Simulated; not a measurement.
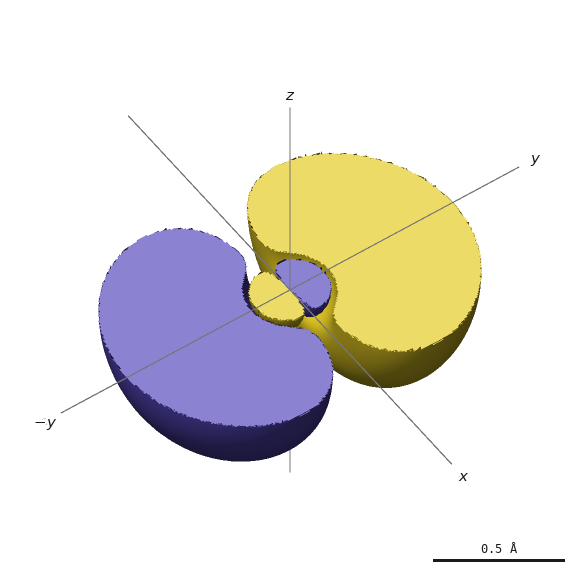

One occupied orbital of down spin is shown. The surface of constant |ψ| that holds about 90 % of the electron is drawn, yellow where ψ is positive and blue where it is negative, with the half in front of the xy plane cut away and the cut face painted. The radial function comes from the spherical calculation and is multiplied by a real spherical harmonic; the overall sign is chosen so that the largest lobe of P(r) is positive; at the scalar-relativistic level it is the large component. It is 3p(y) of down spin. It has the nodal plane xz and 1 radial node, at r = 0.320 bohr. The outermost maximum of P² lies at 0.741 bohr, ⟨r⟩ = 0.847 bohr, 90 % of the charge lies within 1.28 bohr, and the eigenvalue is −153.8 eV, with 3 electrons in the shell for this spin.

# Run report: Cr⁶⁺, atomic calculation

- system: Cr⁶⁺ (Z = 24, 18 electrons) in the configuration [He] 2s2 2p5 3s2 3p6 3d1 (high spin).
- method: scalar-relativistic Kohn-Sham, PBE, spin-polarised, spherical densities, finite nucleus (the in-house radial solver)

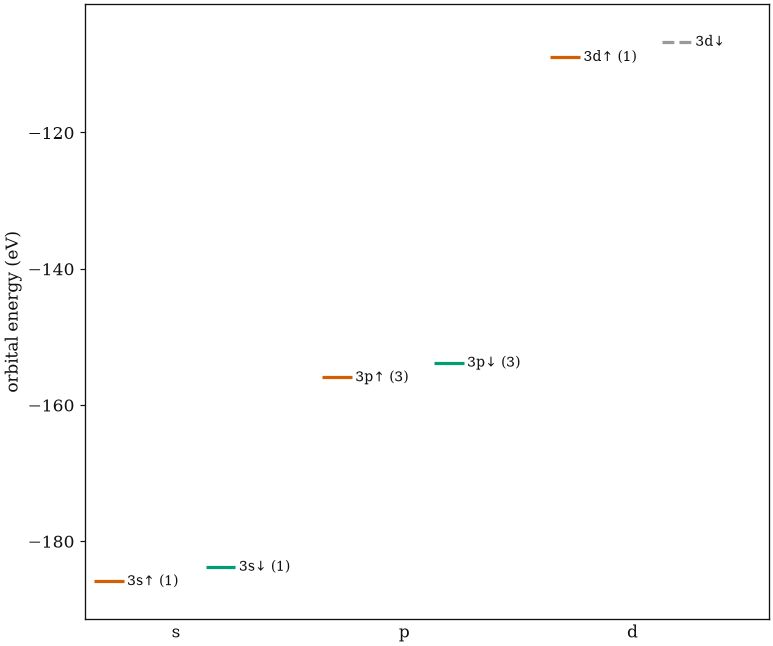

The outer levels are drawn by angular momentum (occupations in brackets, up spins at the left of each column and down spins at the right, empty levels dashed). The highest occupied level is 3d up at −109.0 eV. From the top down the occupied levels run 3d up (−109.0 eV), 3p down (−153.8 eV), 3p up (−156.0 eV), 3s down (−183.8 eV), 3s up (−185.9 eV). The lowest empty level drawn is 3d down at −106.7 eV. The largest exchange splitting (down less up) among the shells drawn in both spins is that of 3d, 2.23 eV. The open 2p shell lies under a filled one.

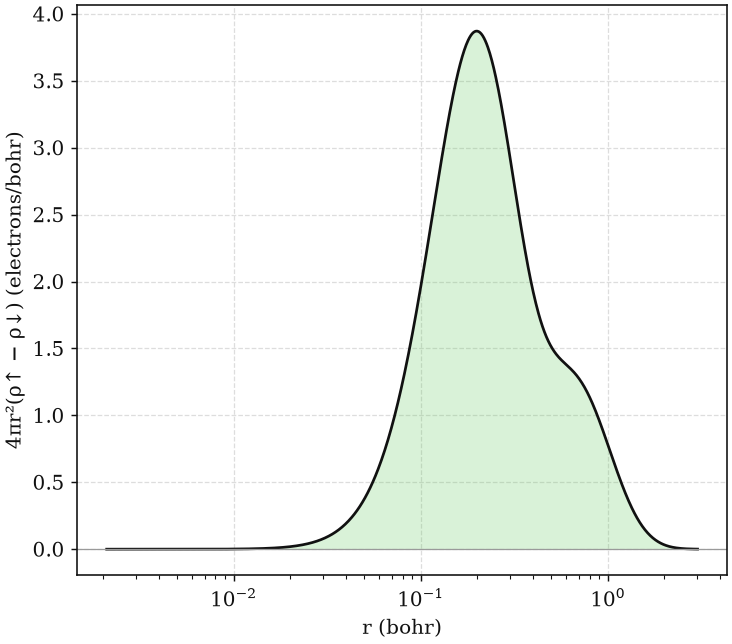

The radial spin density. The curve integrates to 2 unpaired electrons, held by 2p (+1) and 3d (+1). Its largest value, 3.87 electrons/bohr, lies near r = 0.20 bohr. Regions of the opposite sign are negligible.

Input and output of the run follow.

Input file:
```
Z 24
configuration [He] 2s2 2p5 3s2 3p6 3d1
relativity scalar-relativistic
functional pbe,pbe
spin polarised
nucleus finite rms 3.6452 fm
c 137.035999084
```

Energies in input and log are in hartree, lengths in bohr (the nuclear radius in fm).

The program's output:
```
1s      1   1.0000        -222.81075093
2s      1   1.0000         -30.24807925
2p      1   3.0000         -26.52801402
3s      1   1.0000          -6.83232849
3p      1   3.0000          -5.73247463
3d      1   1.0000          -4.00414326
1s      2   1.0000        -222.68484120
2s      2   1.0000         -29.99892185
2p      2   2.0000         -26.25010389
3s      2   1.0000          -6.75473727
3p      2   3.0000          -5.65349916
3d      2   0.0000          -3.92232820
Etot -1019.2395760536152
Ekin 1030.0100262478627
Encl -2348.1043511214502
Eh 342.5240226418802
Exc -43.669273821907936
err 3.124319277046151e-09
it 16
```

Orbitals:

```
orbital  occupation  energy (eV)  ⟨r⟩ (bohr)  outer maximum (bohr)
  1s up           1      −6063.0     0.06354                0.0416
1s down           1      −6059.6     0.06351                0.0416
  2s up           1     −823.092      0.2886                 0.241
2s down           1     −816.312      0.2891                 0.241
  2p up           3     −721.864      0.2544                 0.195
2p down           2     −714.302      0.2550                 0.195
  3s up           1     −185.917      0.8240                 0.736
3s down           1     −183.806      0.8276                 0.739
  3p up           3     −155.989      0.8419                 0.737
3p down           3     −153.840      0.8471                 0.741
  3d up           1     −108.958      0.8479                 0.668
3d down           0     −106.732      0.8585                 0.676
```

Slater integrals of the outer shells (hartree):

```tsv
integral	value
F0(3d,3d)	1.0726
F2(3d,3d)	0.5281
F4(3d,3d)	0.3355
F0(3d,3p)	1.0658
F2(3d,3p)	0.5218
G1(3d,3p)	0.6254
G3(3d,3p)	0.3934
F0(3d,3s)	1.0768
G2(3d,3s)	0.4833
F0(3d,2p)	1.4246
F2(3d,2p)	0.3234
G1(3d,2p)	0.2574
G3(3d,2p)	0.1466
F0(3p,3p)	1.0700
```

Key numbers:

- outcome: converged
- total energy: −1019.2396 hartree
- kinetic energy: 1030.0100 hartree
- electron–nucleus energy: −2348.1044 hartree
- Hartree energy: 342.524023 hartree
- exchange–correlation energy: −43.669274 hartree
- radius at density 0.001 e/bohr³: 2.20 bohr
- SCF iterations: 16
- hardware: 1 CPU thread, shared host

The run behind this needed 0.1 s (wall time) on one thread (processor not recorded).
